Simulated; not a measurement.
# Al2Cl: one candidate of a structure search, part 2 of 3

Aim: relax a trial structure of Al2Cl and see where it ends.

DFT PBE, scalar-relativistic, plane waves, PAW.

## (4) Final relaxation

The end of the coarse run is made exact in the group found at a tolerance of 0.06 Å and reduced to its primitive cell.

Input file input.yaml:

```yaml
crystal:
  lattice:
    - [3.0570165543, 0.0, 0.0]
    - [0.0, 3.0570165543, 0.0]
    - [0.0, 0.0, 12.775062521]
  atoms:
    - { symbol: Al, position: [0.5, 0.0, 0.7746848228] }
    - { symbol: Al, position: [0.0, 0.5, 0.2253151772] }
    - { symbol: Al, position: [0.0, 0.5, 0.9220408579] }
    - { symbol: Al, position: [0.5, 0.0, 0.0779591421] }
    - { symbol: Cl, position: [0.0, 0.5, 0.6504553738] }
    - { symbol: Cl, position: [0.5, 0.0, 0.3495446262] }
basis:
  ecutwfc: 420
kpoints:
  mp_grid: { grid: [12, 12, 4] }
hamiltonian:
  xc: pbe
scf:
  occupations: { method: gaussian, width: 0.1 }
output:
  forces: true
  stress: true
  eigenvalues: true
relax:
  adjacent_minimum: "off"
  f_tol: 0.01
  max_steps: 80
  cell: { stress_tol: 0.05 }
```

On the command line:

```console
$ dft run input.yaml --threads 1 --pin off --max-ram 2048MiB --backend cpu --events-out ev --progress --plain --runs-dir out
```

What it wrote:

```text
Warning: RAYON_NUM_THREADS=1 ignored (pool sized by the plan → 1); use --threads N
[... 9 set-up lines as earlier in the session ...]
Crystal: 6 atoms, lattice volume = 119.387 Å³
Basis set: ecut = 420 eV, 2331 PW (Γ), exchange–correlation on 48×48×180 points (8 copies of the dense FFT grid, shifted against one another)
Bands: 19, of which v1, the nominal top of the filled ones, is band 13 counted from 1 (12 counted from 0)
[... 1 set-up line as earlier in the session ...]
Space group: P4/nmm (ITA 129), of the structure as read, at distance tolerance 4.9e-5 Å
k-points: 84 of 576
[... 8 set-up lines as earlier in the session ...]
SCF iter   1: F=—  HF=-4310.643016 eV  |F-HF|=—  |Δ(HF+E_count)|=         —  Δρ=4.54e-3  dr2=3.83e-1  ethr=1.77e-3  ⟨swp⟩=7.8  Hψ=10207  notcnv=0  defer=9
preconditioner: auto → LDOS  [metal: Δε(μ)=0.019 eV  Ē_g=9.036 eV  σ=0.100 eV  W_gap=0.11  n_scr=20 (ndim 8)  ℏωp=17.3 eV  f_vac=0.050  D(μ)=1.54/eV (n_scr^D=6)  β→1.0]
SCF iter   2: F=—  HF=-4310.606495 eV  |F-HF|=—  |Δ(HF+E_count)|=   3.65e-2  Δρ=2.83e-3  dr2=7.67e-2  ethr=1.47e-3  ⟨swp⟩=2.4  Hψ=2583  notcnv=0  defer=80
SCF iter   3: F=—  HF=-4310.598809 eV  |F-HF|=—  |Δ(HF+E_count)|=   7.69e-3  Δρ=3.27e-4  dr2=4.04e-4  ethr=2.95e-4  ⟨swp⟩=1.6  Hψ=1622  notcnv=0  defer=83
SCF iter   4: F=—  HF=-4310.598886 eV  |F-HF|=—  |Δ(HF+E_count)|=   7.64e-5  Δρ=1.57e-4  dr2=7.47e-5  ethr=1.55e-6  ⟨swp⟩=2.3  Hψ=2718  notcnv=0  defer=79
SCF iter   5: F=—  HF=-4310.598808 eV  |F-HF|=—  |Δ(HF+E_count)|=   7.75e-5  Δρ=4.85e-5  dr2=3.55e-6  ethr=2.87e-7  ⟨swp⟩=2.1  Hψ=2426  notcnv=0  defer=78
SCF iter   6: F=—  HF=-4310.598808 eV  |F-HF|=—  |Δ(HF+E_count)|=   3.83e-7  Δρ=1.23e-5  dr2=1.27e-7  ethr=1.37e-8  ⟨swp⟩=2.1  Hψ=2608  notcnv=0  defer=78
SCF iter   7: F=-4310.598808 eV  HF=-4310.598808 eV  |F-HF|=1.67e-9  |Δ(HF+E_count)|=   6.33e-8  Δρ=3.03e-6  dr2=1.19e-8  ethr=3.85e-10  ⟨swp⟩=9.6  Hψ=8104  notcnv=0
SCF 1 converged in 7 iterations: F = -4310.598808 eV  dr2 = 1.19e-8
relax step   1: F+E_penalty+E_count = -4310.59880777 eV  Δ(F+E_penalty+E_count) = +0.000e0 eV  max|allowed force component| = 2.990e-1 eV/Å  Δτ_max = 0.0000 Å  P = -0.022 GPa  Ω = 119.387 Å³  (7 SCF iters, dr2 threshold 1.00e-7 eV, accepted)
Crystal: 6 atoms, lattice volume = 120.979 Å³
Basis set: ecut = 420 eV, 2395 PW (Γ), exchange–correlation on 48×48×180 points (8 copies of the dense FFT grid, shifted against one another)
[... 2 set-up lines as earlier in the session ...]
iter 1 solved again at ethr=2.90e-3 eV; its pass at ethr=3.10e-3 eV (dr2=7.53e-1 eV) is discarded
SCF iter   1: F=—  HF=-4310.707854 eV  |F-HF|=—  |Δ(HF+E_count)|=         —  Δρ=1.07e-2  dr2=7.51e-1  ethr=2.90e-3  ⟨swp⟩=1.1  Hψ=12137  notcnv=0
preconditioner: auto → LDOS  [metal: Δε(μ)=0.008 eV  Ē_g=9.175 eV  σ=0.100 eV  W_gap=0.04  n_scr=20 (ndim 8)  ℏωp=17.2 eV  f_vac=0.084  D(μ)=2.79/eV (n_scr^D=12)  β→1.0]
SCF iter   2: F=—  HF=-4310.608759 eV  |F-HF|=—  |Δ(HF+E_count)|=   9.91e-2  Δρ=8.06e-3  dr2=1.96e-1  ethr=2.89e-3  ⟨swp⟩=2.3  Hψ=3190  notcnv=0  defer=10
SCF iter   3: F=—  HF=-4310.567143 eV  |F-HF|=—  |Δ(HF+E_count)|=   4.16e-2  Δρ=3.52e-3  dr2=3.62e-2  ethr=7.52e-4  ⟨swp⟩=2.0  Hψ=3256  notcnv=0  defer=74
SCF iter   4: F=—  HF=-4310.558747 eV  |F-HF|=—  |Δ(HF+E_count)|=   8.40e-3  Δρ=9.02e-4  dr2=4.31e-3  ethr=1.39e-4  ⟨swp⟩=2.5  Hψ=2646  notcnv=0  defer=76
SCF iter   5: F=—  HF=-4310.557812 eV  |F-HF|=—  |Δ(HF+E_count)|=   9.34e-4  Δρ=1.99e-4  dr2=1.65e-4  ethr=1.66e-5  ⟨swp⟩=2.3  Hψ=2347  notcnv=0  defer=76
SCF iter   6: F=—  HF=-4310.557693 eV  |F-HF|=—  |Δ(HF+E_count)|=   1.20e-4  Δρ=3.32e-5  dr2=2.13e-6  ethr=6.33e-7  ⟨swp⟩=2.1  Hψ=2433  notcnv=0  defer=75
SCF iter   7: F=-4310.557693 eV  HF=-4310.557693 eV  |F-HF|=4.63e-9  |Δ(HF+E_count)|=   9.19e-8  Δρ=6.23e-6  dr2=3.77e-8  ethr=2.31e-9  ⟨swp⟩=10.4  Hψ=9299  notcnv=0
the search or the solves at the SCF's close seem to have found levels that the self-consistency loop had missed (the run counts 3). By its estimate they hold under 1e-12 electrons; where the run keeps them, the occupations were computed again with them
SCF 2 converged in 7 iterations: F = -4310.557693 eV  dr2 = 3.77e-8
relax step   2: F+E_penalty+E_count = -4310.55769255 eV  Δ(F+E_penalty+E_count) = +4.112e-2 eV  max|allowed force component| = 3.611e-1 eV/Å  Δτ_max = 0.1476 Å  P = +1.249 GPa  Ω = 120.979 Å³  energy of the carried Pulay correction = -2.712e-4 eV  (7 SCF iters, dr2 threshold 6.00e-7 eV, rejected (line search))
Crystal: 6 atoms, lattice volume = 120.222 Å³
Basis set: ecut = 420 eV, 2347 PW (Γ), exchange–correlation on 48×48×180 points (8 copies of the dense FFT grid, shifted against one another)
iter 1 solved again at ethr=1.12e-3 eV; its pass at ethr=3.10e-3 eV (dr2=2.91e-1 eV) is discarded
SCF iter   1: F=—  HF=-4310.685951 eV  |F-HF|=—  |Δ(HF+E_count)|=         —  Δρ=7.18e-3  dr2=2.99e-1  ethr=1.12e-3  ⟨swp⟩=1.1  Hψ=11053  notcnv=0
preconditioner: auto → LDOS  [metal: Δε(μ)=0.017 eV  Ē_g=9.062 eV  σ=0.100 eV  W_gap=0.10  n_scr=20 (ndim 8)  ℏωp=17.3 eV  f_vac=0.057  D(μ)=1.74/eV (n_scr^D=6)  β→1.0]
SCF iter   2: F=—  HF=-4310.651689 eV  |F-HF|=—  |Δ(HF+E_count)|=   3.43e-2  Δρ=6.33e-3  dr2=1.16e-1  ethr=1.12e-3  ⟨swp⟩=2.9  Hψ=3110  notcnv=0  defer=1
SCF iter   3: F=—  HF=-4310.621408 eV  |F-HF|=—  |Δ(HF+E_count)|=   3.03e-2  Δρ=1.64e-3  dr2=6.84e-3  ethr=4.44e-4  ⟨swp⟩=2.0  Hψ=3077  notcnv=0  defer=10
SCF iter   4: F=—  HF=-4310.619569 eV  |F-HF|=—  |Δ(HF+E_count)|=   1.84e-3  Δρ=2.36e-4  dr2=2.26e-4  ethr=2.63e-5  ⟨swp⟩=2.3  Hψ=2865  notcnv=0  defer=12
SCF iter   5: F=—  HF=-4310.619544 eV  |F-HF|=—  |Δ(HF+E_count)|=   2.46e-5  Δρ=4.99e-5  dr2=2.96e-6  ethr=8.71e-7  ⟨swp⟩=2.4  Hψ=2332  notcnv=0  defer=12
SCF iter   6: F=—  HF=-4310.619457 eV  |F-HF|=—  |Δ(HF+E_count)|=   8.79e-5  Δρ=5.96e-6  dr2=4.17e-8  ethr=1.14e-8  ⟨swp⟩=2.3  Hψ=2570  notcnv=0  defer=12
SCF iter   7: F=—  HF=-4310.619457 eV  |F-HF|=—  |Δ(HF+E_count)|=   1.36e-8  Δρ=1.65e-6  dr2=3.14e-9  ethr=1.60e-10  ⟨swp⟩=2.2  Hψ=2577  notcnv=0  defer=12
SCF iter   8: F=—  HF=-4310.619457 eV  |F-HF|=—  |Δ(HF+E_count)|=  2.73e-10  Δρ=3.46e-7  dr2=1.71e-10  ethr=1.21e-11  ⟨swp⟩=2.1  Hψ=2583  notcnv=0  defer=12
SCF iter   9: F=-4310.619457 eV  HF=-4310.619457 eV  |F-HF|=1.82e-12  |Δ(HF+E_count)|=  8.19e-12  Δρ=7.23e-8  dr2=5.06e-12  ethr=1.00e-12  ⟨swp⟩=7.8  Hψ=6883  notcnv=0
the search or the solves at the SCF's close seem to have found levels that the self-consistency loop had missed (the run counts 1). By its estimate they hold under 1e-12 electrons; where the run keeps them, the occupations were computed again with them
SCF 3 converged in 9 iterations: F = -4310.619457 eV  dr2 = 5.06e-12
relax step   3: F+E_penalty+E_count = -4310.61945662 eV  Δ(F+E_penalty+E_count) = -2.065e-2 eV  max|allowed force component| = 8.190e-2 eV/Å  Δτ_max = 0.0550 Å  P = -0.050 GPa  Ω = 120.222 Å³  energy of the carried Pulay correction = -1.427e-4 eV  (9 SCF iters, accepted)
Crystal: 6 atoms, lattice volume = 120.141 Å³
iter 1 solved again at ethr=1.72e-6 eV; its pass at ethr=3.10e-3 eV (dr2=4.48e-4 eV) is discarded
SCF iter   1: F=—  HF=-4310.620641 eV  |F-HF|=—  |Δ(HF+E_count)|=         —  Δρ=3.06e-4  dr2=4.33e-4  ethr=1.72e-6  ⟨swp⟩=2.3  Hψ=10082  notcnv=0
preconditioner: auto → LDOS  [metal: Δε(μ)=0.036 eV  Ē_g=9.110 eV  σ=0.100 eV  W_gap=0.20  n_scr=20 (ndim 8)  ℏωp=17.3 eV  f_vac=0.060  D(μ)=1.38/eV (n_scr^D=4)  β→1.0]
SCF iter   2: F=—  HF=-4310.620546 eV  |F-HF|=—  |Δ(HF+E_count)|=   9.52e-5  Δρ=1.52e-4  dr2=1.04e-4  ethr=1.67e-6  ⟨swp⟩=2.0  Hψ=2344  notcnv=0
SCF iter   3: F=—  HF=-4310.620448 eV  |F-HF|=—  |Δ(HF+E_count)|=   9.76e-5  Δρ=7.66e-5  dr2=1.64e-5  ethr=3.99e-7  ⟨swp⟩=2.0  Hψ=2400  notcnv=0
SCF iter   4: F=—  HF=-4310.620444 eV  |F-HF|=—  |Δ(HF+E_count)|=   4.14e-6  Δρ=1.30e-5  dr2=4.60e-7  ethr=6.30e-8  ⟨swp⟩=2.0  Hψ=2486  notcnv=0
SCF iter   5: F=-4310.620444 eV  HF=-4310.620444 eV  |F-HF|=5.33e-9  |Δ(HF+E_count)|=   8.79e-8  Δρ=2.66e-6  dr2=1.27e-8  ethr=1.61e-9  ⟨swp⟩=5.9  Hψ=7281  notcnv=0
SCF 4 converged in 5 iterations: F = -4310.620444 eV  dr2 = 1.27e-8
relax step   4: F+E_penalty+E_count = -4310.62044421 eV  Δ(F+E_penalty+E_count) = -9.876e-4 eV  max|allowed force component| = 2.126e-2 eV/Å  Δτ_max = 0.0089 Å  P = -0.003 GPa  Ω = 120.141 Å³  energy of the carried Pulay correction = -1.288e-4 eV  (5 SCF iters, dr2 threshold 4.19e-7 eV, accepted)
Crystal: 6 atoms, lattice volume = 120.347 Å³
iter 1 solved again at ethr=6.63e-6 eV; its pass at ethr=3.10e-3 eV (dr2=1.72e-3 eV) is discarded
SCF iter   1: F=—  HF=-4310.620870 eV  |F-HF|=—  |Δ(HF+E_count)|=         —  Δρ=3.92e-4  dr2=1.79e-3  ethr=6.63e-6  ⟨swp⟩=1.3  Hψ=9001  notcnv=0
preconditioner: auto → LDOS  [metal: Δε(μ)=0.049 eV  Ē_g=9.124 eV  σ=0.100 eV  W_gap=0.27  n_scr=20 (ndim 8)  ℏωp=17.3 eV  f_vac=0.063  D(μ)=1.32/eV (n_scr^D=4)  β→1.0]
SCF iter   2: F=—  HF=-4310.620819 eV  |F-HF|=—  |Δ(HF+E_count)|=   5.10e-5  Δρ=4.79e-4  dr2=1.20e-3  ethr=6.63e-6  ⟨swp⟩=2.0  Hψ=2428  notcnv=0
SCF iter   3: F=—  HF=-4310.620587 eV  |F-HF|=—  |Δ(HF+E_count)|=   2.32e-4  Δρ=5.65e-5  dr2=9.23e-6  ethr=4.61e-6  ⟨swp⟩=2.2  Hψ=2312  notcnv=0
SCF iter   4: F=—  HF=-4310.620503 eV  |F-HF|=—  |Δ(HF+E_count)|=   8.46e-5  Δρ=1.86e-5  dr2=4.12e-7  ethr=3.55e-8  ⟨swp⟩=2.0  Hψ=2637  notcnv=0
SCF iter   5: F=-4310.620503 eV  HF=-4310.620503 eV  |F-HF|=1.66e-9  |Δ(HF+E_count)|=   1.52e-8  Δρ=2.20e-6  dr2=6.44e-9  ethr=1.09e-10  ⟨swp⟩=6.6  Hψ=8263  notcnv=0
SCF 5 converged in 5 iterations: F = -4310.620503 eV  dr2 = 6.44e-9
relax step   5: F+E_penalty+E_count = -4310.62050259 eV  Δ(F+E_penalty+E_count) = -5.838e-5 eV  max|allowed force component| = 1.473e-2 eV/Å  Δτ_max = 0.0072 Å  P = -0.011 GPa  Ω = 120.347 Å³  energy of the carried Pulay correction = -1.640e-4 eV  (5 SCF iters, dr2 threshold 2.82e-8 eV, accepted)
Crystal: 6 atoms, lattice volume = 120.507 Å³
Basis set: ecut = 420 eV, 2355 PW (Γ), exchange–correlation on 48×48×180 points (8 copies of the dense FFT grid, shifted against one another)
iter 1 solved again at ethr=4.06e-6 eV; its pass at ethr=3.10e-3 eV (dr2=1.06e-3 eV) is discarded
SCF iter   1: F=—  HF=-4310.620817 eV  |F-HF|=—  |Δ(HF+E_count)|=         —  Δρ=3.49e-4  dr2=1.10e-3  ethr=4.06e-6  ⟨swp⟩=1.7  Hψ=9131  notcnv=0
preconditioner: auto → LDOS  [metal: Δε(μ)=0.053 eV  Ē_g=9.124 eV  σ=0.100 eV  W_gap=0.29  n_scr=20 (ndim 8)  ℏωp=17.2 eV  f_vac=0.064  D(μ)=1.28/eV (n_scr^D=4)  β→1.0]
SCF iter   2: F=—  HF=-4310.620801 eV  |F-HF|=—  |Δ(HF+E_count)|=   1.56e-5  Δρ=4.25e-4  dr2=8.88e-4  ethr=4.06e-6  ⟨swp⟩=2.0  Hψ=2463  notcnv=0
SCF iter   3: F=—  HF=-4310.620619 eV  |F-HF|=—  |Δ(HF+E_count)|=   1.82e-4  Δρ=4.76e-5  dr2=6.89e-6  ethr=3.42e-6  ⟨swp⟩=2.1  Hψ=2308  notcnv=0
SCF iter   4: F=—  HF=-4310.620534 eV  |F-HF|=—  |Δ(HF+E_count)|=   8.51e-5  Δρ=1.53e-5  dr2=3.00e-7  ethr=2.65e-8  ⟨swp⟩=2.0  Hψ=2677  notcnv=0
SCF iter   5: F=-4310.620534 eV  HF=-4310.620534 eV  |F-HF|=6.42e-10  |Δ(HF+E_count)|=   1.15e-8  Δρ=1.81e-6  dr2=4.30e-9  ethr=5.22e-11  ⟨swp⟩=4.9  Hψ=8525  notcnv=0
SCF 6 converged in 5 iterations: F = -4310.620534 eV  dr2 = 4.30e-9
relax step   6: F+E_penalty+E_count = -4310.62053365 eV  Δ(F+E_penalty+E_count) = -3.106e-5 eV  max|allowed force component| = 1.354e-3 eV/Å  Δτ_max = 0.0067 Å  P = -0.004 GPa  Ω = 120.507 Å³  energy of the carried Pulay correction = -1.911e-4 eV  (5 SCF iters, dr2 threshold 1.36e-8 eV, accepted)
Initial wavefunctions: pseudopotential atomic-orbital guess (no wavefunctions were taken with the density)
iter 1 solved again at ethr=2.69e-7 eV; its pass at ethr=3.10e-3 eV (dr2=7.00e-5 eV) is discarded
SCF iter   1: F=—  HF=-4310.620808 eV  |F-HF|=—  |Δ(HF+E_count)|=         —  Δρ=1.02e-5  dr2=9.61e-9  ethr=2.69e-7  ⟨swp⟩=3.3  Hψ=14778  notcnv=0
eigensolver tolerance schedule: the retry pair's looser diagonalisation over-reported the residual by 7282.60 of it (diagonalisation noise at 1.72 of the residual, at the tolerance the schedule requests for it); recorded, not acted on — ethr = c·dr2/N_el stays at c = 1.0e-1
preconditioner: auto → LDOS  [metal: Δε(μ)=0.050 eV  Ē_g=9.117 eV  σ=0.100 eV  W_gap=0.28  n_scr=20 (ndim 8)  ℏωp=17.2 eV  f_vac=0.063  D(μ)=1.30/eV (n_scr^D=4)  β→1.0]
SCF iter   2: F=—  HF=-4310.620730 eV  |F-HF|=—  |Δ(HF+E_count)|=   7.81e-5  Δρ=1.46e-6  dr2=2.80e-9  ethr=3.70e-11  ⟨swp⟩=3.2  Hψ=3817  notcnv=0
SCF iter   3: F=—  HF=-4310.620730 eV  |F-HF|=—  |Δ(HF+E_count)|=  4.44e-10  Δρ=4.39e-7  dr2=1.26e-10  ethr=1.08e-11  ⟨swp⟩=2.6  Hψ=2509  notcnv=0
SCF iter   4: F=-4310.620730 eV  HF=-4310.620730 eV  |F-HF|=4.55e-12  |Δ(HF+E_count)|=   1.17e-9  Δρ=8.72e-8  dr2=1.32e-11  ethr=1.00e-12  ⟨swp⟩=7.2  Hψ=7509  notcnv=0
SCF 7 converged in 4 iterations: F = -4310.620730 eV  dr2 = 1.32e-11
relax step   7: F+E_penalty+E_count = -4310.62073029 eV  Δ(F+E_penalty+E_count) = -1.966e-4 eV  max|allowed force component| = 1.353e-3 eV/Å  Δτ_max = 0.0000 Å  P = -0.000 GPa  Ω = 120.507 Å³  stress off target by 2.20e-3 GPa  SCF on the basis re-selected at this cell (its energy is not comparable with the rows above)  (4 SCF iters)
basis re-selected at this cell: Δ(F+E_penalty+E_count) = -1.966e-4 eV, ΔP = +0.003 GPa vs the last step (what re-selecting the basis moved, of the pressure what is left beyond the Pulay correction that the steps carried, after the strain that the cell walked since its last selection, with what the two solves' SCF thresholds leave and, on support functions, any second-order correction that the steps lacked; it is no measure of the basis error at this ecutwfc). This SCF's stress stands 2.20e-3 GPa from its target on what of the cell is left free (relax.cell.stress_tol is 5.00e-2 GPa) and its largest allowed force component is 1.35e-3 eV/Å (relax.f_tol is 1.00e-2 eV/Å): within both
SCF converged after 4 iterations
Free energy (F): -4310.620730 eV
Harris-Foulkes:  -4310.620730 eV  (|F-HF|=4.55e-12)
Internal energy: -4310.614244 eV  (E = F + TS)
E sigma→0 (E₀):  -4310.617487 eV
Entropy (-TS):   -0.006487 eV (-1.081 meV/atom)
Fermi energy:    6.166839 eV
--- Per-component energies (eV) ---
  E_band       = -6.570888
  E_kinetic    = 410.581733
  E_local      = -611.536030  (includes V_loc(G=0)·N_el)
  E_nonlocal   = 98.261950
  E_hartree    = 230.764872
  E_xc         = -371.781298
  E_vxc        = -358.137402  (∫ρ·V_xc dr)
  E_paw        = -3186.745758  (= ΣΔE_a)
  E_vpaw       = -7.270996  (= ΣTr[D̂ρ^β])
  E_aug_tail   = 0.000173  (compensation charges beyond the density's cutoff)
  E_ewald      = -880.159885
  E_smearing   = -0.006487  (= −TS)
  E_closure    = -0.000000  (closes the sum)
  Σ components = -4310.620730   (vs F -4310.620730, Δ=0.00e0)
--- Forces (eV/Å), atoms counted from 1 ---
  atom   1  Al     0.00000000     0.00000000    -0.00003545
  atom   2  Al     0.00000000     0.00000000     0.00003545
  atom   3  Al     0.00000000     0.00000000     0.00097803
  atom   4  Al     0.00000000     0.00000000    -0.00097803
  atom   5  Cl     0.00000000     0.00000000     0.00135291
  atom   6  Cl     0.00000000     0.00000000    -0.00135291
  max |Σ_I F_I| component: 2.71e-20 eV/Å
--- Stress (GPa, compression-positive) ---
       -0.001534       0.000000       0.000000
        0.000000      -0.001534       0.000000
        0.000000       0.000000       0.002201
  P = ⅓ Tr σ = -0.0003 GPa (-0.003 kbar)
--- Band table (eV; the first three rows and the last of 84) ---
  k-point 0: bands = ["-11.1591", "-11.1319", "-4.0771", "-2.7509", "-1.0382", "1.0290", "2.7786", "3.0798", "3.0798", "3.0972", "3.0972", "6.4767", "7.7173", "9.6499", "10.2224", "10.2224", "10.3884", "10.9641", "11.4887"]
  k-point 1: bands = ["-11.1589", "-11.1320", "-4.0729", "-2.7724", "-0.9765", "0.9029", "2.9196", "3.0799", "3.0799", "3.0971", "3.0971", "6.2830", "7.8572", "9.6674", "10.2235", "10.2235", "10.3908", "10.9572", "11.4838"]
  k-point 2: bands = ["-11.1587", "-11.1322", "-4.0685", "-2.7932", "-0.9108", "0.7826", "3.0552", "3.0799", "3.0799", "3.0970", "3.0970", "6.1107", "7.9699", "9.6856", "10.2248", "10.2248", "10.3932", "10.9504", "11.4790"]
  k-point 83: bands = ["-9.4707", "-9.4707", "-0.1977", "-0.1977", "-0.1722", "-0.1722", "1.8587", "1.8587", "3.3445", "3.3445", "3.9378", "3.9378", "4.9144", "4.9144", "5.3214", "5.3214", "7.1871", "7.1871", "7.3372"]
--- Relaxed structure (6 steps of the walk, 5 accepted, 1 SCFs on fresh bases) ---
  F+E_penalty+E_count = -4310.62073029 eV   max|allowed force component| = 1.353e-3 eV/Å   (the final SCF, on the basis selected at the relaxed cell)
  cell:  # Å, volume = 120.5068 Å³
    - [3.068944113978918, -1.195690387183117e-34, 0.0]
    - [-1.195690387183117e-34, 3.068944113978918, 0.0]
    - [0.0, 0.0, 12.794807080676126]
  atoms:
    - { symbol: Al, position: [0.5, 2.6727647100921956e-51, 0.7789097045187173] }
    - { symbol: Al, position: [-2.29688634791172e-36, 0.5, 0.2210902954812825] }
    - { symbol: Al, position: [-5.742215869779286e-37, 0.5, 0.9263778108556647] }
    - { symbol: Al, position: [0.5, 2.6727647100921956e-51, 0.07362218914433526] }
    - { symbol: Cl, position: [2.6250129690419683e-36, 0.5, 0.6541653561730806] }
    - { symbol: Cl, position: [0.5, 2.6727647100921956e-51, 0.34583464382691953] }
```

It took 91 s on 1 thread of Arm Neoverse V1, shared host; peak memory 0.47 GiB.

The steps of the relaxation:

```
step  E - E(step 1) (eV/cell)  largest force component (eV/Å)  pressure (GPa)  volume (Å³)
   1                   0.0000                          0.2990           -0.02       119.39
   2                   0.0411                          0.3611            1.25       120.98
   3                  -0.0206                          0.0819           -0.05       120.22
   4                  -0.0216                          0.0213            0.00       120.14
   5                  -0.0217                          0.0147           -0.01       120.35
   6                  -0.0217                          0.0014            0.00       120.51
   7                  -0.0219                          0.0014            0.00       120.51
```

Step 1 is the start. Step 7 repeats the geometry before it on a plane-wave basis chosen anew for that cell, so its energy need not be comparable with the rows above. Step 2 was tried and not accepted.

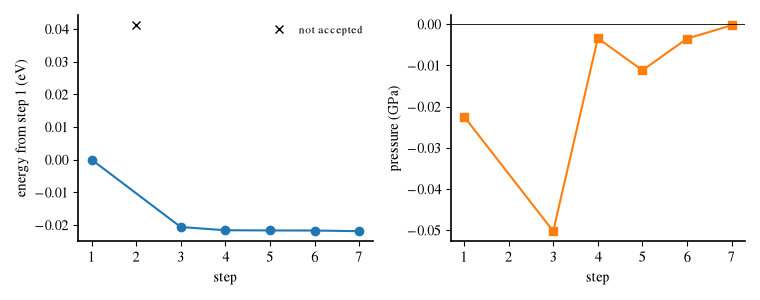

Energy and pressure along the relaxation.

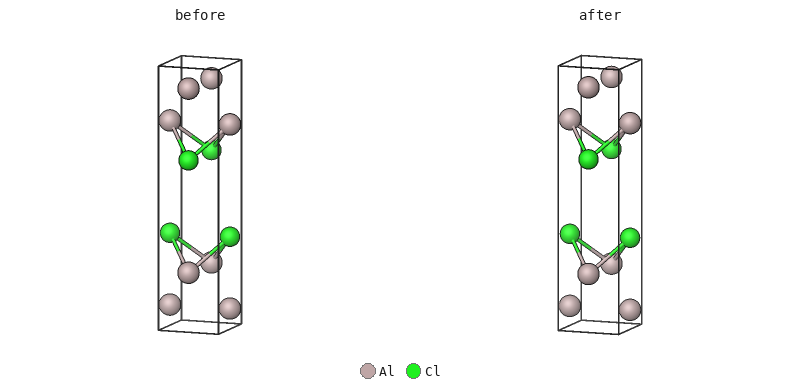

Before and after, at one scale. The change is too small to see at this scale.

|  | before | after | change |
| --- | --- | --- | --- |
| a (Å) | 3.057 | 3.069 | +0.4 % |
| b (Å) | 3.057 | 3.069 | +0.4 % |
| c (Å) | 12.775 | 12.795 | +0.2 % |
| volume (Å³/atom) | 19.90 | 20.08 | +0.9 % |
| shortest distance (Å) | 2.682 | 2.694 | +0.5 % |
| space group (0.01 Å) | P4/nmm | P4/nmm | same |

The run keeps the 16 symmetry operations of the start, so it could not have lowered the symmetry.

## (5) A further run, with the input changed

Input file input.yaml:

```yaml
crystal:
  lattice:
    - [3.068944114, 0.0, 0.0]
    - [0.0, 3.068944114, 0.0]
    - [0.0, 0.0, 12.7948070807]
  atoms:
    - { symbol: Al, position: [0.5, 0.0, 0.7789097045] }
    - { symbol: Al, position: [0.0, 0.5, 0.2210902955] }
    - { symbol: Al, position: [0.0, 0.5, 0.9263778109] }
    - { symbol: Al, position: [0.5, 0.0, 0.0736221891] }
    - { symbol: Cl, position: [0.0, 0.5, 0.6541653562] }
    - { symbol: Cl, position: [0.5, 0.0, 0.3458346438] }
basis:
  ecutwfc: 420
kpoints:
  mp_grid: { grid: [12, 12, 4] }
hamiltonian:
  xc: pbe
scf:
  occupations: { method: gaussian, width: 1.0 }
  max_iter: 60
output:
  forces: true
  eigenvalues: true
  stress: true
```

On the command line:

```console
$ dft run input.yaml --threads 1 --pin off --max-ram 2048MiB --backend cpu --events-out ev --progress --plain --runs-dir out
```

What it wrote (excerpt; [...] marks lines left out):

```text
Warning: RAYON_NUM_THREADS=1 ignored (pool sized by the plan → 1); use --threads N
band count auto-derived: 22 (N_el = 26.0; filled up to band 13; 19 by the electrons, moments and atoms)
[...]
[... 4 set-up lines as earlier in the session ...]
[...]
Crystal: 6 atoms, lattice volume = 120.507 Å³
[...]
  atom   3  Al    -0.00000000     0.00000000    -0.02891659
  atom   4  Al    -0.00000000     0.00000000     0.02891659
  atom   5  Cl     0.00000000     0.00000000     0.02150029
  atom   6  Cl     0.00000000     0.00000000    -0.02150029
[...]
--- Stress (GPa, compression-positive) ---
        0.951134       0.000000       0.000000
        0.000000       0.951134       0.000000
        0.000000       0.000000      -0.436382
  P = ⅓ Tr σ = 0.4886 GPa (4.886 kbar)
--- Band table (eV; the first three rows and the last of 84) ---
[... band rows left out ...]
[...]
```

Wall time 13 s (1 thread of Arm Neoverse V1, shared host); peak memory 0.44 GiB.

[end of part 2 of 3]
